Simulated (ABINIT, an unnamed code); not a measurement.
# A GW chain in ABINIT: AgCl (Pm-3m), part 2 of 2

How does a plane-wave GW calculation on AgCl (Pm-3m) run from the first input to the gap?

ABINIT 10.8.3; LDA and many-body steps on it, plane waves. Known limits of the many-body steps: not at the basis limit; d shell near the gap, gap tends to lie low; no spin-orbit coupling; coarse k mesh.

So far. Step 2 (Ground state): The gap is indirect, with the least direct gap 1.51 eV higher. Step 3 (Bands along the symmetry lines): The gap is 0.273 eV, as in the run before at this level.

**4. Empty states on the mesh, 4×4×4 mesh, 53 bands**

Level of this step: DFT, LDA, plane waves, norm-conserving pseudopotentials (ABINIT).

The sums over transitions need many empty states on a uniform mesh; this step solves for them.

Contents of run.abi:

```
acell 3*1.0 Angstrom
rprim 
  3.433973000000 0.000000000000 0.000000000000
  0.000000000000 3.433973000000 0.000000000000
  0.000000000000 0.000000000000 3.433973000000
ntypat 2
znucl 47 17
natom 2
typat 1 2
xred 
  0.000000000000 0.000000000000 0.000000000000
  0.500000000000 0.500000000000 0.500000000000
pp_dirpath "pseudos"
pseudos "Ag.upf, Cl.upf"
ecut 39
ngkpt 4 4 4
nshiftk 1
shiftk 0 0 0
kptopt 1
chksymbreak 0
iscf -2
irdden 1
istwfk *1
nband 53
nbdbuf 4
tolwfr 1e-09
nstep 60
prtvol 0
indata_prefix "in"
outdata_prefix "out"
tmpdata_prefix "tmp"
```

Command:

```console
$ OMP_NUM_THREADS=1 mpirun -n 4 abinit run.abi > log
```

Numbers of over 12 decimals in the logs are rounded to 6 here.

What it wrote:

```text
.Version 10.8.3 of ABINIT. v10.8.2 released Aug 2026.

 Symmetries : space group Pm -3 m (#221); Bravais cP (primitive cubic)
[... echo of the input left out ...]
== DATASET  1 ==================================================================
-   mpi_nproc: 4, omp_nthreads: 1 (-1 if OMP is not activated)

--- !DatasetInfo
iteration_state: {dtset: 1, }
dimensions: {natom: 2, nkpt: 10, mband: 53, nsppol: 1, nspinor: 1, nspden: 1, mpw: 3197, }
cutoff_energies: {ecut:  39.0, pawecutdg:  -1.0, }
electrons: {nelect:   2.60000000E+01, charge:   0.00000000E+00, occopt:   1.00000000E+00, tsmear:   1.00000000E-02, }

 Real(R)+Recip(G) space primitive vectors, cartesian coordinates (Bohr,Bohr^-1):
 R(1)=  6.4892685  0.0000000  0.0000000  G(1)=  0.1541006  0.0000000  0.0000000
 R(2)=  0.0000000  6.4892685  0.0000000  G(2)=  0.0000000  0.1541006  0.0000000
 R(3)=  0.0000000  0.0000000  6.4892685  G(3)=  0.0000000  0.0000000  0.1541006
 Unit cell volume ucvol=  2.7326703E+02 bohr^3
 Angles (23,13,12)=  9.00000000E+01  9.00000000E+01  9.00000000E+01 degrees

 getcut: wavevector=  0.0000  0.0000  0.0000  ngfft=  40  40  40
         ecut(hartree)=     39.000   => boxcut(ratio)=   2.19264

--- Pseudopotential description ------------------------------------------------
- Ag Generated using ONCVPSP code by D. R. Hamann
- 47.00000  19.00000  180309                  znucl, zion, pspdat
12 -1012 2 -1 1484                            pspcod,pspxc,lmax,lloc,mmax
     nproj     2     2     2
  pspatm : epsatm=   27.75151743
         --- l  ekb(1:nproj) -->
             0    9.563916   -0.377404
             1    3.385278   -0.142579
             2   -1.707172   -0.417657
 pspatm: atomic psp has been read  and splines computed

- Cl Generated using ONCVPSP code by D. R. Hamann
- 17.00000   7.00000  180309                  znucl, zion, pspdat
12 -1012 2 -1 1016                            pspcod,pspxc,lmax,lloc,mmax
     nproj     2     2     2
  pspatm : epsatm=    8.88507506
         --- l  ekb(1:nproj) -->
[...]
pspatm: atomic psp has been read  and splines computed

--------------------------------------------------------------------------------

================================================================================
 prteigrs : about to open file out_EIG
 Non-SCF case, kpt    1 (  0.00000  0.00000  0.00000), residuals and eigenvalues=
  3.45E-10  1.51E-10  8.92E-10  9.54E-10  8.25E-11  1.20E-10  2.33E-10  8.36E-11
  1.63E-10  4.30E-10  2.13E-10  2.64E-10  3.94E-10  8.62E-11  9.39E-11  8.52E-10
  1.77E-10  4.25E-10  6.97E-10  1.87E-10  1.34E-10  2.57E-10  1.50E-10  1.93E-10
[...]
9.20E-10  9.74E-10  1.35E-09  5.74E-05  2.14E-04
 -3.1236E+00 -1.7853E+00 -1.7853E+00 -1.7853E+00 -3.6749E-01  6.2544E-02
  6.2544E-02  9.7912E-02  9.7912E-02  9.7912E-02  1.1025E-01  1.1025E-01
  1.1025E-01  1.7593E-01  5.0299E-01  5.0299E-01  6.5603E-01  6.5603E-01
[...]
1.3529E+00  1.5590E+00  1.6794E+00  1.6794E+00  1.6794E+00  1.7723E+00
  1.7723E+00  1.7723E+00  1.9092E+00  1.9092E+00  1.9092E+00  1.9258E+00
  1.9362E+00  1.9362E+00  1.9362E+00  2.1553E+00  2.1567E+00
 prteigrs : prtvol=0 or 1, do not print more k-points.

--- !ResultsGS
iteration_state: {dtset: 1, }
comment   : Summary of ground state results
lattice_vectors:
- [  6.4892685,   0.0000000,   0.0000000, ]
- [  0.0000000,   6.4892685,   0.0000000, ]
- [  0.0000000,   0.0000000,   6.4892685, ]
lattice_lengths: [   6.48927,    6.48927,    6.48927, ]
lattice_angles: [ 90.000,  90.000,  90.000, ] # degrees, (23, 13, 12)
lattice_volume:   2.7326703E+02
convergence: {deltae:  0.000E+00, res2:  0.000E+00, residm:  9.980E-10, diffor:  0.000E+00, }
etotal    :  -1.71398108E+02
entropy   :   0.00000000E+00
fermie    :   1.65894675E-01
cartesian_stress_tensor: null
pressure_GPa: null
xred      :
- [  0.0000E+00,   0.0000E+00,   0.0000E+00, Ag]
- [  5.0000E-01,   5.0000E-01,   5.0000E-01, Cl]
cartesian_forces: null
force_length_stats: {min: null, max: null, mean: null, }

 Integrated electronic density in atomic spheres:
 ------------------------------------------------
 Atom  Sphere_radius  Integrated_density
[...]
================================================================================

 ----iterations are completed or convergence reached----

 Mean square residual over all n,k,spin=   41.546E-11; max=  99.803E-11
 reduced coordinates (array xred) for    2 atoms
       0.000000000000      0.000000000000      0.000000000000
       0.500000000000      0.500000000000      0.500000000000

 cartesian coordinates (angstrom) at end:
    1      0.000000     0.000000     0.000000
    2      1.716986     1.716986     1.716986
 length scales=  1.889726125908  1.889726125908  1.889726125908 bohr
              =  1.000000000000  1.000000000000  1.000000000000 angstroms
 prteigrs : about to open file out_EIG
 Eigenvalues (hartree) for nkpt=  10  k points:
 kpt#   1, nband= 53, wtk=  0.01563, kpt=  0.0000  0.0000  0.0000 (reduced coord)
[...]
1.35262    1.35262    1.35262    1.35289    1.35289    1.55901    1.67940    1.67940
   1.67940    1.77228    1.77228    1.77228    1.90924    1.90924    1.90924    1.92581
   1.93620    1.93620    1.93620    2.15533    2.15668
 prteigrs : prtvol=0 or 1, do not print more k-points.

== END DATASET(S) ==============================================================
================================================================================

 -outvars: echo values of variables after computation  --------
            nband          53
             nkpt          10
          spgroup         221
 [... the other variables as echoed above ...]

 Calculation completed.
```

Numbers from this step:

```
gap                                                           : 0.2732 eV
k of the valence top                                          : 0.5, 0, 0
k of the conduction bottom                                    : 0, 0, 0
least direct gap                                              : 1.787 eV
k points computed                                             : 10
lowest point of the top converged band, above the valence top : 45.57 eV
```

On this mesh the gap is 0.273 eV.

**5. Screening, 4×4×4 mesh, 49 bands, screening to 119.7 eV**

The RPA dielectric matrix is built and inverted for each q.

This step: RPA screening on LDA, plane waves, norm-conserving pseudopotentials.

Edit run.abi of step 4 so:

```diff
@@ -20,10 +20,11 @@
 chksymbreak 0
-iscf -2
-irdden 1
 istwfk *1
-nband 53
-nbdbuf 4
-tolwfr 1e-09
-nstep 60
-prtvol 0
+occopt 1
+irdwfk 1
+optdriver 3
+nband 49
+ecuteps 4.4
+inclvkb 2
+awtr 1
+symchi 1
 indata_prefix "in"
```

What it wrote:

```text
.Version 10.8.3 of ABINIT. v10.8.2 released Aug 2026.

 Symmetries : space group Pm -3 m (#221); Bravais cP (primitive cubic)
[... echo of the input left out ...]
== DATASET  1 ==================================================================
-   mpi_nproc: 4, omp_nthreads: 1 (-1 if OMP is not activated)

--- !DatasetInfo
iteration_state: {dtset: 1, }
dimensions: {natom: 2, nkpt: 10, mband: 49, nsppol: 1, nspinor: 1, nspden: 1, mpw: 3197, }
cutoff_energies: {ecut:  39.0, pawecutdg:  -1.0, }
electrons: {nelect:   2.60000000E+01, charge:   0.00000000E+00, occopt:   1.00000000E+00, tsmear:   1.00000000E-02, }

 SCREENING: Calculation of the susceptibility and dielectric matrices

 Based on a program developped by R.W. Godby, V. Olevano, G. Onida, and L. Reining.
 Incorporated in ABINIT by V. Olevano, G.-M. Rignanese, and M. Torrent.
.Using double precision arithmetic ; gwpc =  8

[... cell and pseudopotentials left out ...]
--------------------------------------------------------------------------------

 ==== K-mesh for the wavefunctions ====
 Number of points in the irreducible wedge :    10
[... list of points left out ...]
 Together with 48 symmetry operations and time-reversal symmetry
 yields    64 points in the full Brillouin Zone.

 ==== Q-mesh for the screening function ====
 Number of points in the irreducible wedge :    10
[... list of points left out ...]
 Together with 48 symmetry operations and time-reversal symmetry
 yields    64 points in the full Brillouin Zone.

 setmesh: FFT mesh size selected  =    25x   25x   25
          total number of points  =        15625

 vcoul_init : cutoff-mode = AUXILIARY_FUNCTION
 q-points for optical limit:   1
     1)      0.000010    0.000020    0.000030

- screening: taking advantage of time-reversal symmetry
- Maximum band index for partially occupied states nbvw = 13
- Remaining bands to be divided among processors   nbcw = 36
- Number of bands treated by each node ~9

 Number of electrons calculated from density =   26.0000; Expected =   26.0000
 average of density, n =  0.095145
 r_s =    1.3589
 omega_plasma =   29.7542 [eV]

 calculating chi0 at frequencies [eV] :
  1    0.000000E+00    0.000000E+00
  2    0.000000E+00    2.975423E+01

--------------------------------------------------------------------------------
  q-point number  1        q = ( 0.000000, 0.000000, 0.000000) [r.l.u.]
--------------------------------------------------------------------------------
[... chi0 elements left out ...]
 For q-point:  0.000010 0.000020 0.000030
  dielectric constant =   8.3538
  dielectric constant without local fields =   8.7775

  Average fulfillment of the sum rule on Im[epsilon] for q-point    1 :     39.53  [%]
[... wings left out ...]
  q-point number  2        q = ( 0.250000, 0.000000, 0.000000) [r.l.u.]
--------------------------------------------------------------------------------
[... chi0 elements left out ...]
  Average fulfillment of the sum rule on Im[epsilon] for q-point    2 :     57.33  [%]

 [... 8 further q-points ...]
```

This step gave:

```yaml
eps_infinity_with_local_fields_on_this_mesh_along_the_program_s_q_direction: 8.354
the_same_without_local_fields: 8.777
plasma_frequency: 29.75 eV
plane_waves_in_the_screening_matrix: 123
```

Local fields lower ε∞ by 5 %. On a Γ-centred mesh this coarse the value itself is usually too large, while a short band sum pulls it down.

**6. Self-energy, 4×4×4 mesh, 49 bands, screening to 119.7 eV**

The self-energy is evaluated for the states that the input lists, and the levels follow from it, in one-shot runs by the linearised quasiparticle equation.

This step: G0W0 on LDA, plane waves, norm-conserving pseudopotentials.

Edit run.abi of step 5 so:

```diff
@@ -23,8 +23,17 @@
 irdwfk 1
-optdriver 3
+optdriver 4
 nband 49
+gwcalctyp 0
+ecutsigx 39
+symsigma 1
+nkptgw 2
+kptgw 
+  0.5000000000 0.0000000000 0.0000000000
+  0.0000000000 0.0000000000 0.0000000000
+bdgw 
+  12 15
+  11 16
 ecuteps 4.4
-inclvkb 2
-awtr 1
-symchi 1
+irdscr 1
+ppmodel 1
 indata_prefix "in"
```

What it wrote:

```text
.Version 10.8.3 of ABINIT. v10.8.2 released Aug 2026.

 Symmetries : space group Pm -3 m (#221); Bravais cP (primitive cubic)
[... echo of the input left out ...]
== DATASET  1 ==================================================================
-   mpi_nproc: 4, omp_nthreads: 1 (-1 if OMP is not activated)

--- !DatasetInfo
iteration_state: {dtset: 1, }
dimensions: {natom: 2, nkpt: 10, mband: 49, nsppol: 1, nspinor: 1, nspden: 1, mpw: 3197, }
cutoff_energies: {ecut:  39.0, pawecutdg:  -1.0, }
electrons: {nelect:   2.60000000E+01, charge:   0.00000000E+00, occopt:   1.00000000E+00, tsmear:   1.00000000E-02, }

 SIGMA: Calculation of the GW corrections

 Based on a program developped by R.W. Godby, V. Olevano, G. Onida, and L. Reining.
 Incorporated in ABINIT by V. Olevano, G.-M. Rignanese, and M. Torrent.
.Using double precision arithmetic ; gwpc =  8

[... cell and pseudopotentials left out ...]
--------------------------------------------------------------------------------

 ==== K-mesh for the wavefunctions ====
 Number of points in the irreducible wedge :    10
[... list of points left out ...]
 Together with 48 symmetry operations and time-reversal symmetry
 yields    64 points in the full Brillouin Zone.

 ==== Q-mesh for screening function ====
 Number of points in the irreducible wedge :    10
[... list of points left out ...]
 Together with 48 symmetry operations and time-reversal symmetry
 yields    64 points in the full Brillouin Zone.

 vcoul_init : cutoff-mode = AUXILIARY_FUNCTION
 q-points for optical limit:   1
     1)      0.000010    0.000020    0.000030
 setmesh: FFT mesh size selected  =    40x   40x   40
          total number of points  =        64000

 Number of electrons calculated from density =   26.0000; Expected =   26.0000
 average of density, n =  0.095145
 r_s =    1.3589
 omega_plasma =   29.7542 [eV]

 === KS Band Gaps ===
  >>>> For spin  1
   Minimum direct gap =   1.7872 [eV], located at k-point      :   0.0000  0.0000  0.0000
   Fundamental gap    =   0.2732 [eV], Top of valence bands at :   0.5000  0.0000  0.0000
                                       Bottom of conduction at :   0.0000  0.0000  0.0000
 SIGMA fundamental parameters:
 PLASMON POLE MODEL  1
 number of plane-waves for SigmaX                 3191
 number of plane-waves for SigmaC and W            123
 number of plane-waves for wavefunctions          3191
 number of bands                                    49
 number of independent spin polarizations            1
 number of spinorial components                      1
 number of k-points in IBZ                          10
 number of q-points in IBZ                          10
 number of symmetry operations                      48
 number of k-points in BZ                           64
 number of q-points in BZ                           64
 number of frequencies for dSigma/dE                 9
 frequency step for dSigma/dE [eV]                0.25
 number of omega for Sigma on real axis              0
 max omega for Sigma on real axis  [eV]           0.00
 zcut for avoiding poles [eV]                     0.10

 EPSILON^-1 parameters (SCR file):
 dimension of the eps^-1 matrix on file            123
 dimension of the eps^-1 matrix used               123
 number of plane-waves for wavefunctions          3191
 number of bands                                    49
 number of q-points in IBZ                          10
 number of frequencies                               2
 number of real frequencies                          1
 number of imag frequencies                          1

 matrix elements of self-energy operator (all in [eV])

 Perturbative Calculation

--- !SelfEnergy_ee
iteration_state: {dtset: 1, }
kpoint     : [   0.500,    0.000,    0.000, ]
spin       : 1
KS_gap     :    4.617
QP_gap     :    5.974
Delta_QP_KS:    1.357
data: !SigmaeeData |
     Band     E0 <VxcDFT>   SigX SigC(E0)      Z dSigC/dE  Sig(E)    E-E0       E
       12   4.514 -18.976 -23.695   4.017   0.786  -0.273 -19.527  -0.551   3.963
       13   4.514 -18.976 -23.695   4.017   0.786  -0.273 -19.527  -0.551   3.963
       14   9.131 -10.713  -5.763  -3.970   0.823  -0.215  -9.906   0.806   9.937
       15   9.796 -14.024  -8.174  -4.428   0.799  -0.252 -12.888   1.136  10.931

--- !SelfEnergy_ee
iteration_state: {dtset: 1, }
kpoint     : [   0.000,    0.000,    0.000, ]
spin       : 1
KS_gap     :    1.787
QP_gap     :    3.284
Delta_QP_KS:    1.497
data: !SigmaeeData |
     Band     E0 <VxcDFT>   SigX SigC(E0)      Z dSigC/dE  Sig(E)    E-E0       E
       11   3.000 -14.227 -18.416   3.404   0.781  -0.281 -14.841  -0.613   2.387
       12   3.000 -14.227 -18.416   3.404   0.781  -0.281 -14.841  -0.613   2.387
       13   3.000 -14.227 -18.416   3.404   0.781  -0.281 -14.841  -0.613   2.387
       14   4.787 -11.879  -7.280  -3.520   0.819  -0.221 -10.995   0.884   5.671
       15  13.687 -12.371  -7.117  -4.058   0.820  -0.219 -11.390   0.980  14.667
       16  13.687 -12.371  -7.117  -4.058   0.820  -0.219 -11.390   0.980  14.667

== END DATASET(S) ==============================================================
================================================================================

 -outvars: echo values of variables after computation  --------
           etotal      0.0000000000E+00
            nband          49
             nkpt          10
          spgroup         221
 [... the other variables as echoed above ...]

 Calculation completed.
```

This step gave:

| Item | Value |
| --- | --- |
| G0W0 gap on the points computed | 1.708 eV |
| starting gap on the mesh | 0.2732 eV |
| k of the valence top | 0.5, 0, 0 |
| k of the conduction bottom | 0, 0, 0 |
| Z at the valence top | 0.786 |
| Z at the conduction bottom | 0.819 |
| least direct G0W0 gap on the computed points | 3.284 eV |

The gap on the mesh goes from 0.27 eV to 1.71 eV, a correction of +1.43 eV.

Limits: finite bands, cutoff and mesh; d shell near the gap, gap tends to lie low; no spin-orbit coupling; coarse k mesh. v1 is the top filled band, c1 the lowest empty one. Levels before and after the correction, in eV, zero at the valence-band top of each column:

```
           conduction bottom  valence top
Kohn-Sham               0.27         0.00
     G0W0               1.71         0.00
```

```
                     level  energy (eV)
Kohn-Sham  (0.5 0 0) v2-v1        0.000
Kohn-Sham     (0.5 0 0) c1        4.617
Kohn-Sham     (0.5 0 0) c2        5.281
Kohn-Sham          Γ v3-v1       -1.514
Kohn-Sham             Γ c1        0.273
Kohn-Sham          Γ c2-c3        9.173
     G0W0  (0.5 0 0) v2-v1        0.000
     G0W0     (0.5 0 0) c1        5.974
     G0W0     (0.5 0 0) c2        6.968
     G0W0          Γ v3-v1       -1.576
     G0W0             Γ c1        1.708
     G0W0          Γ c2-c3       10.704
```

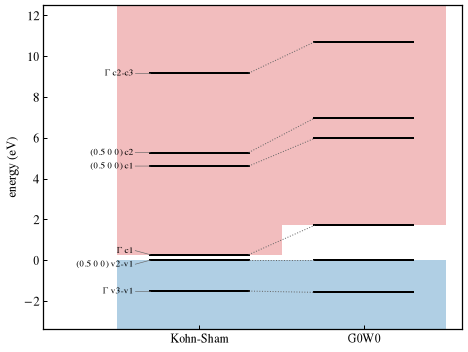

Levels before and after the correction. Shaded: valence and conduction bands.

**8. What came out**

```
LDA gap              : 0.27 eV, indirect
G0W0 gap on the mesh : 1.71 eV
GW settings          : 4×4×4 mesh, 49 bands, screening to 119.7 eV, Godby-Needs plasmon pole
known limits         : not at the basis limit; d shell near the gap, gap tends to lie low; no spin-orbit coupling; coarse k mesh
```

In words: G0W0 moves the gap on the mesh from 0.27 eV to 1.71 eV (+1.43 eV), with Z of 0.79 and 0.82 at the edges. Local fields lower the RPA ε∞ on this mesh from 8.78 to 8.35; a Γ-centred mesh this coarse tends to raise both, most where the direct gap is narrow, while a short band sum lowers them. Only 2 of the mesh's irreducible points were corrected, so a valley elsewhere could overtake. Bands and cutoff are finite, so the gap is not at the basis limit. The miss can reach some tenths of an eV and take either sign; the mesh is an error of its own. In the G0W0 run levels were corrected at 2 k points alone, so a gap called «on the mesh» is the least over those, and an edge elsewhere would be missed. The 4×4×4 mesh is coarse for this cell, which bears on the long-range parts of exchange and screening. A d shell, filled or nearly so, lies near the gap. One-shot GW converges very slowly in bands there, not always from below, and on a semilocal start the gap tends to come out low; starts rich in exact exchange can overshoot instead. The many-body steps are scalar-relativistic: spin-orbit coupling is not in them.

[Paths, hosts, dates, memory and timing lines, banners, echoed tables and standing remarks are left out of the program output.]

[Logs are printed without paths, hosts, clocks, repeated set-up lines and the standing remarks that a program may print on its own settings, such as how far it seeks lower states.]

[Runs of the session that timed out or met a known fault of the program may be left out.]

[Hosts, paths, dates, database ids (printed as entryN), source tags and the programs' standing remarks are cut or masked in the printed files.]

[G0W0 gaps are taken among the corrected bands and points alone; a level outside them can change the order at an edge.]

[Where the unnamed code stands beside ABINIT at settings called matched, ABINIT's density can come from a denser mesh and the files from another edition; pairs whose starting gaps differed by over 0.03 eV were left out, so agreement reads better than it is.]
